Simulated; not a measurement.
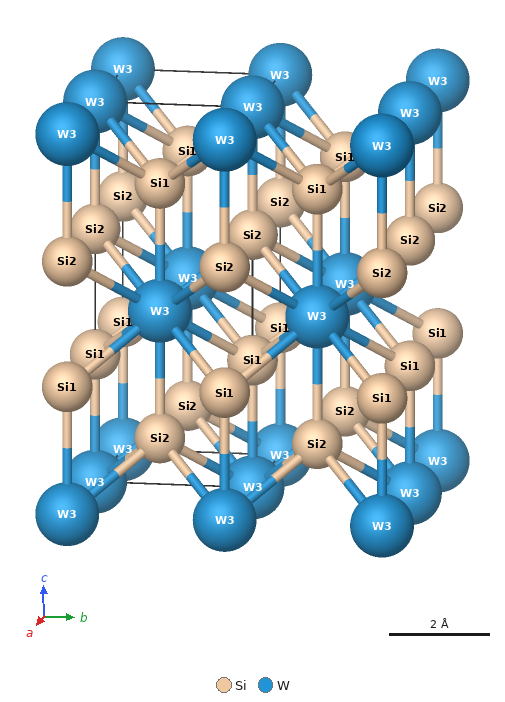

*The structure (ball-and-stick view of the cell 2 times as large as that of the calculation, set on its symmetry axes, repeated 2 × 2 × 1, seen slightly off an axis; atoms are numbered from 1 in the order of the input). An atom can appear more than once, as a periodic image.*

## Run report: WSi2, single-point calculation

The run: single-point calculation of WSi2 (3 atoms in the cell). Method and program: DFT, r2SCAN, plane waves, PAW, no spin polarisation.

The structure derives from an entry of the Crystallography Open Database. Figures and captions count atoms from 1; the log counts them from 0 in places.

The input
```yaml
crystal:
  lattice:
    - [4.5148876166, 0.0, 0.0]
    - [1.0887547005, 6.3105966565, 0.0]
    - [-1.1420443054, 2.6482458143, 1.4124207218]
  atoms:
    - { symbol: Si, position: [0.6651751051, 0.6651751051, 0.3348248949] }
    - { symbol: Si, position: [0.3348248949, 0.3348248949, 0.6651751051] }
    - { symbol: W, position: [0.0, 0.0, 0.0] }
basis:
  ecutwfc: 500
  xc_grid: 4
kpoints:
  mp_grid: { grid: [8, 6, 24] }
hamiltonian:
  xc: r2scan
scf:
  occupations: { method: cold, width: 0.15 }
  algorithm: density_mixing
output:
  forces: true
  eigenvalues: true
  stress: true
```

Machine: 4 threads of AMD EPYC (Zen 3), 32 GiB of memory available, shared host.

Launch command:
```bash
dft run input.yaml --threads 4 --pin off --max-ram 10240MiB --backend cpu --events-out ev --progress --plain --runs-dir out
```

What the program printed
```
Warning: crystal.symmetry: narrowed to the stabiliser of the k-point mesh — unitary ops 16 → 2; excluded 14 operations that carry a point of the 8×6×24 mesh (shift [0, 0, 0]) off the mesh (the run samples exactly the mesh kpoints.mp_grid names, as under crystal.symmetry.detect: false, and its converged state has the mesh's symmetry, not the crystal's; ε∞, the Born charges and the force constants of a linear response (`dielectric:` by the response, `phonons.method: dfpt`) are averaged over those of the crystal's operations that the state keeps within a tolerance, where `mesh_tensors`, `unaveraged_element` or `gamma_mean_max_change_ev_ang2` stands beside them; a row that `dielectric.field_direction` solves alone is averaged likewise, with nothing beside; a Γ-centred mesh of equal divisions is mapped onto itself by every operation and keeps the whole group, as does a half-shifted one under kpoints.further_shifts: images)
Engine: dft, x86_64-unknown-linux-gnu
Pseudopotentials: kind: paw
Pseudopotential: Si, paw, valence charge 4, recommended cutoff 500 eV (meta_gga), Si.paw
Pseudopotential: W, paw, valence charge 14, recommended cutoff 500 eV (meta_gga), W.paw
Functional definition: r2SCAN
  parameter k0 = 0.174
  parameter k1 = 0.065
  parameter a1 = 4.9479
  exchange = r2scan_x(k0 = k0, k1 = k1, a1 = a1)
  correlation = r2scan_c
Crystal: 3 atoms, lattice volume = 40.242 Å³
Basis set: ecut = 500 eV, 1023 PW (Γ), exchange–correlation on 144×192×96 points (64 copies of the dense FFT grid, shifted against one another)
Bands: 15, of which v1, the nominal top of the filled ones, is band 11 counted from 1 (10 counted from 0)
Symmetry: 2 space group operations
k-points: 580 of 1152
Non-local potential: Si, projectors of the file, l = 0: 2, l = 1: 2, l = 2: 2
Non-local potential: W, projectors of the file, l = 0: 3, l = 1: 2, l = 2: 2, l = 3: 1
PAW form: soft (Blöchl's): semilocal exchange-correlation on the pseudo side does not see the compensation charge
PAW frozen core: Si, regenerated for the run's functional (the file was generated under x = pbe(κ = 0.804, μ = 0.2195149727645171), c = pbe(β = 0.06672455060314922))
PAW frozen core: W, regenerated for the run's functional (the file was generated under x = pbe(κ = 0.804, μ = 0.2195149727645171), c = pbe(β = 0.06672455060314922))
PAW one-centre angular grid: Si, 302 points (default); XC on 160 Gauss nodes
PAW one-centre angular grid: W, 590 points (default); XC on 160 Gauss nodes
Initial density: superposition of atomic densities (neutral atoms: chi_scale 0, normalization atom), corrected by the library's trained network
Initial wavefunctions: pseudopotential atomic-orbital guess
Functional: x = r2scan, c = r2scan; τ floored in thin density (d = 2e-4 eV/Å³)
SCF iter   1: F=—  HF=-11676.315608 eV  |F-HF|=—  |Δ(HF+E_count)|=         —  Δρ=9.59e-3  dr2=5.56e-2  dr2_τ=8.61e-2  ethr=1.77e-3  ⟨swp⟩=5.0  Hψ=50172  notcnv=0
preconditioner: auto → Kerker (q_TF=auto, 2.467 Å⁻¹)  [metal: Δε(μ)=0.093 eV  Ē_g=8.650 eV  σ=0.150 eV  W_gap=0.41  n_scr=10 (ndim 8)  ℏωp=21.9 eV  f_vac=0.000  D(μ)=0.17/eV (n_scr^D=0)]
SCF iter   2: F=—  HF=-11676.368466 eV  |F-HF|=—  |Δ(HF+E_count)|=   5.29e-2  S|Δr|=    0.00e0  Δρ=4.57e-3  dr2=7.06e-3  dr2_τ=8.57e-4  ethr=2.53e-4  ⟨swp⟩=2.1  Hψ=18982  notcnv=0
SCF iter   3: F=—  HF=-11676.369011 eV  |F-HF|=—  |Δ(HF+E_count)|=   5.45e-4  S|Δr|=    0.00e0  Δρ=1.94e-3  dr2=1.19e-3  dr2_τ=6.25e-5  ethr=3.21e-5  ⟨swp⟩=2.3  Hψ=12757  notcnv=0
SCF iter   4: F=—  HF=-11676.368936 eV  |F-HF|=—  |Δ(HF+E_count)|=   7.48e-5  S|Δr|=    0.00e0  Δρ=2.34e-4  dr2=2.61e-5  dr2_τ=1.30e-6  ethr=5.40e-6  ⟨swp⟩=2.4  Hψ=13319  notcnv=0
SCF iter   5: F=—  HF=-11676.368935 eV  |F-HF|=—  |Δ(HF+E_count)|=   1.61e-6  S|Δr|=    0.00e0  Δρ=2.72e-5  dr2=1.73e-7  dr2_τ=7.40e-8  ethr=1.18e-7  ⟨swp⟩=2.0  Hψ=12741  notcnv=0
SCF iter   6: F=-11676.368935 eV  HF=-11676.368935 eV  |F-HF|=1.09e-8  |Δ(HF+E_count)|=   1.49e-7  S|Δr|=    0.00e0  Δρ=6.89e-6  dr2=1.77e-8  dr2_τ=3.36e-10  ethr=4.55e-10  ⟨swp⟩=6.7  Hψ=41721  notcnv=0
SCF 1 converged in 6 iterations: F = -11676.368935 eV  dr2 = 1.77e-8
  greatest PAW one-centre occupation: 0.999 electrons in one spin orbital (limit 2), on the W atom at site 2 (counted from 0), in its partial waves of l = 0
SCF converged after 6 iterations
Stability not checked: this state was not tested for a lower state beside it, because cold or Methfessel-Paxton smearing, or corrected tetrahedra, fill the levels in a way that the test cannot read (fill_not_monotonic; see scf.lower_state_search)
Free energy (F): -11676.368935 eV
Harris-Foulkes:  -11676.368935 eV  (|F-HF|=1.09e-8)
Internal energy: -11676.369540 eV  (E = F + TS)
E sigma→0 (E₀):  -11676.369137 eV
Entropy (-TS):   0.000605 eV (0.202 meV/atom)
Fermi energy:    16.792211 eV
Step filling:    the computed levels leave a gap of 0.0654 eV = 0.4 smearing widths at the electron count; against every level under it full and every level over it empty, smearing changes F+E_penalty+E_count by +0.257 meV and its σ→0 estimate by +0.056 meV
--- Per-component energies (eV) ---
  E_band       = -94.617171
  E_kinetic    = 542.744380
  E_local      = -943.400815  (includes V_loc(G=0)·N_el)
  E_nonlocal   = 49.255795
  E_hartree    = 372.451874
  E_xc         = -356.793982
  E_vxc        = -367.144001  (∫ρ·V_xc dr)
  E_paw        = -9632.569318  (= ΣΔE_a)
  E_vpaw       = -139.020853  (= ΣTr[D̂ρ^β])
  E_aug_tail   = -0.000047  (compensation charges beyond the density's cutoff)
  E_vtau       = 18.042362  (kinetic-family band-sum trace: ∫τ·v_τ [+ j·A + Jᵃ·Aᵃ] dr)
  E_ewald      = -1707.316613
  E_core_change = -0.740815  (= ΣΔE_core)
  E_smearing   = 0.000605  (= −TS)
  E_closure    = -0.000000  (closes the sum)
  Σ components = -11676.368935   (vs F -11676.368935, Δ=0.00e0)
--- Forces (eV/Å), atoms counted from 1 ---
  atom   1  Si    -0.00170930    -0.00426360     0.00014205
  atom   2  Si     0.00170930     0.00426360    -0.00014205
  atom   3  W      0.00000000     0.00000000     0.00000000
  max |Σ_I F_I| component: 0.00e0 eV/Å
--- Stress (GPa, compression-positive) ---
       -0.006002      -0.016828       0.024844
       -0.016828      -0.071606      -0.034488
        0.024844      -0.034488       0.063232
  P = ⅓ Tr σ = -0.0048 GPa (-0.048 kbar)
--- Band table (eV; the first three rows and the last of 580) ---
  k-point 0: bands = ["-58.8628", "-22.5420", "-22.5082", "-22.5076", "1.9152", "9.5448", "12.9773", "13.3912", "13.7452", "13.7453", "17.3942", "19.8480", "19.9465", "20.0022", "20.0023"]
  k-point 1: bands = ["-58.8620", "-22.5402", "-22.5234", "-22.5108", "2.0699", "9.6541", "12.4293", "13.3897", "13.5206", "14.2007", "16.6964", "19.5782", "19.7480", "20.4031", "20.5462"]
  k-point 2: bands = ["-58.8600", "-22.5663", "-22.5350", "-22.5184", "2.5246", "9.9223", "11.5649", "13.0447", "13.4502", "14.6530", "15.4334", "19.2339", "19.5029", "21.1656", "21.4578"]
  k-point 579: bands = ["-58.8540", "-22.7464", "-22.5236", "-22.4850", "6.1696", "6.3811", "10.7735", "11.5863", "13.7896", "13.9238", "16.2968", "19.7349", "19.7977", "20.9997", "21.6395"]
```

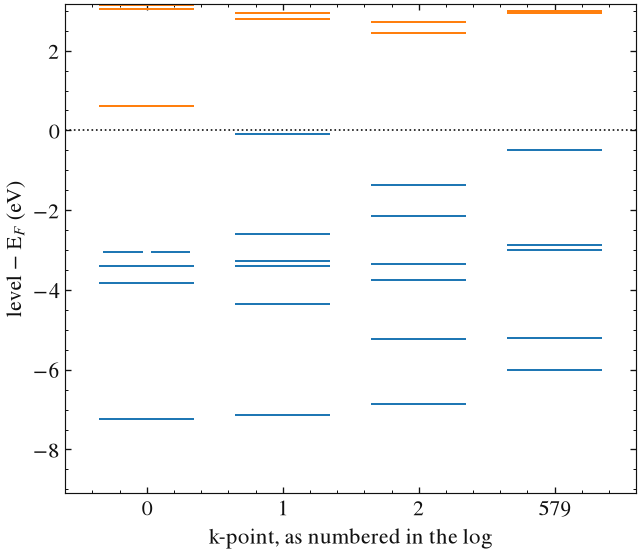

*Kohn–Sham levels near the Fermi level (dotted) at the few k-points that the log prints; levels within 0.02 eV of each other stand side by side.*

The system is metallic on the full mesh.

Results in brief

| quantity | value |
| --- | --- |
| outcome | converged |
| space group (tolerance 0.01 Å) | I4/mmm (139) |
| electrons treated | 22 |
| free energy | −11676.3689 eV |
| Fermi energy | 16.792 eV |
| gap on the k-point mesh | none (metallic) |
| pressure | 0.00 GPa |
| largest force (length of the vector) | 0.005 eV/Å |
| wall time | 9.2 s (CPU time 35 s) |
| peak memory | 0.9 GiB |

Settings chosen away from the usual ones: scf.occupations.method set to cold (from gaussian); scf.occupations.width set to 0.15 (from 0.1); basis.xc_grid set to 4; scf.algorithm set to density_mixing. The program warns: the k-point mesh lowers the symmetry that the run can use. Spin–orbit coupling is left out, which matters for W.
